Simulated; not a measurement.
**Run report: C$_{2}$H$_{9}$BS (charge +1), single-point calculation**

System: C$_{2}$H$_{9}$BS (B(SMe2)H3), charge +1, multiplicity 2.
Method: UKS PBE0-D4/def2-SVP.

The geometry comes from this level: r2SCAN-D4/def2-SVP.

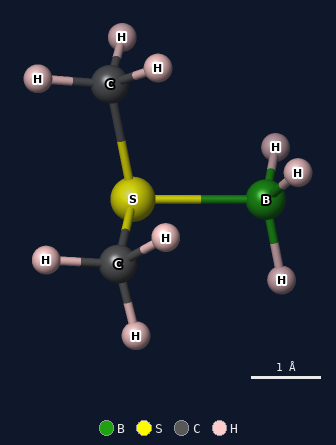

**Figure 1.** The input geometry (ball-and-stick view, seen at a tilt).

Input file:
```yaml
crystal:
  periodic: [false, false, false]
  atoms:
    - {symbol: B, position_ang: [0.473299, 0.728251, -1.513711]}
    - {symbol: S, position_ang: [0.389329, 0.612875, 0.429071]}
    - {symbol: C, position_ang: [0.956358, -1.068457, 0.773807]}
    - {symbol: C, position_ang: [-1.377178, 0.422552, 0.761425]}
    - {symbol: H, position_ang: [0.415657, -1.775216, 0.127169]}
    - {symbol: H, position_ang: [0.812808, -1.306183, 1.837411]}
    - {symbol: H, position_ang: [2.026330, -1.094219, 0.527021]}
    - {symbol: H, position_ang: [-1.786084, -0.369348, 0.116687]}
    - {symbol: H, position_ang: [-1.540753, 0.199220, 1.825257]}
    - {symbol: H, position_ang: [-1.848482, 1.380884, 0.504758]}
    - {symbol: H, position_ang: [1.673750, 0.706241, -1.731595]}
    - {symbol: H, position_ang: [-0.047111, 1.808394, -1.740608]}
    - {symbol: H, position_ang: [-0.147912, -0.245015, -1.916702]}
basis:
  gaussian: {orbitals: def2-SVP}
total_charge: 1
magnetization: {spin_polarized: true, initial_magnetization: 1}
hamiltonian: {xc: pbe0, dispersion: d4}
output: {orbitals: {seedname: orbitals}}
```

Command:
```bash
dft run in.yaml --threads 4 --pin off --events-out ev --progress --plain --max-ram 3916MiB
```

What the program printed:
```
Functional definition: PBE0
  name "PBE0"
  cite "Adamo & Barone, J. Chem. Phys. 110, 6158 (1999) doi:10.1063/1.478522"
  cite "Perdew, Burke & Ernzerhof, Phys. Rev. Lett. 77, 3865 (1996) doi:10.1103/PhysRevLett.77.3865"
  parent pbe
  parameter a = 0.25
  parameter kappa = 0.804
  parameter beta = 0.06672455060314922
  exchange = (1 - a)*pbe_x(kappa = kappa, mu = beta*pi^2/3) + a*exact_x
  correlation = pbe_c(beta = beta)
1200 factors; their error is unknown
mean field evaluation 1: about -13698.6510 eV, gradient 4.5e1 eV
mean field evaluation 2: about -13692.5655 eV, gradient 5.4e1 eV
mean field evaluation 4: about -13708.9078 eV, gradient 5.9e0 eV
mean field evaluation 8: about -13709.1359 eV, gradient 3.3e-1 eV
mean field evaluation 16: about -13709.1834 eV, gradient 4.9e-3 eV
mean field evaluation 32: about -13709.1834 eV, gradient 1.4e-5 eV
mean field -13709.18342824 eV, -503.8031985695 hartree, gradient 6.8e-6 eV, S^2 0.756624; 4 other end points of the search recorded, 0 dependent functions left out
reference -13709.18345455 eV, -503.8031995364 hartree; 21, 20 occupied and 84, 85 virtual orbitals, 1200 factors
Total energy: -13709.36772335 eV, -503.8099712899 hartree
```

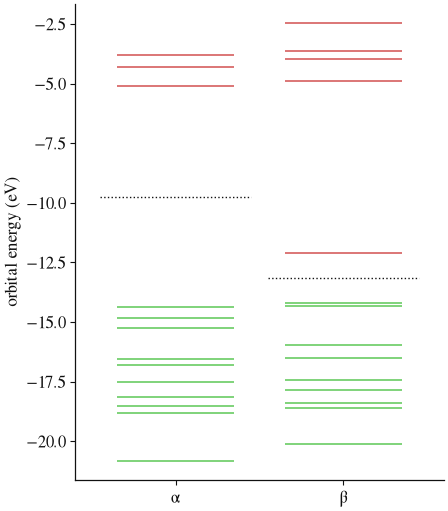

**Figure 2.** Orbital energies near the frontier for α and β spins; the dotted line parts filled from empty levels, and levels within 0.02 eV of each other stand side by side. α: highest filled −14.37 eV, lowest empty −5.12 eV, 9.25 eV apart; β: highest filled −14.21 eV, lowest empty −12.12 eV, 2.09 eV apart.

Summary:

```json
{"quantity": "outcome", "value": "converged"}
{"quantity": "total energy", "value": "−13709.3677 eV"}
{"quantity": "mean-field energy", "value": "−13709.1835 eV"}
{"quantity": "dispersion energy", "value": "−0.1843 eV"}
{"quantity": "⟨S²⟩", "value": "0.757"}
{"quantity": "SCF solution under orbital rotations", "value": "stable"}
{"quantity": "HOMO (either spin)", "value": "−14.21 eV"}
{"quantity": "LUMO (either spin)", "value": "−12.12 eV"}
{"quantity": "hardware", "value": "4 threads of Arm Neoverse V2, 23 GiB of memory available, shared host"}
{"quantity": "wall time", "value": "6 s (CPU time 21 s)"}
{"quantity": "peak memory", "value": "0.4 GiB"}
```
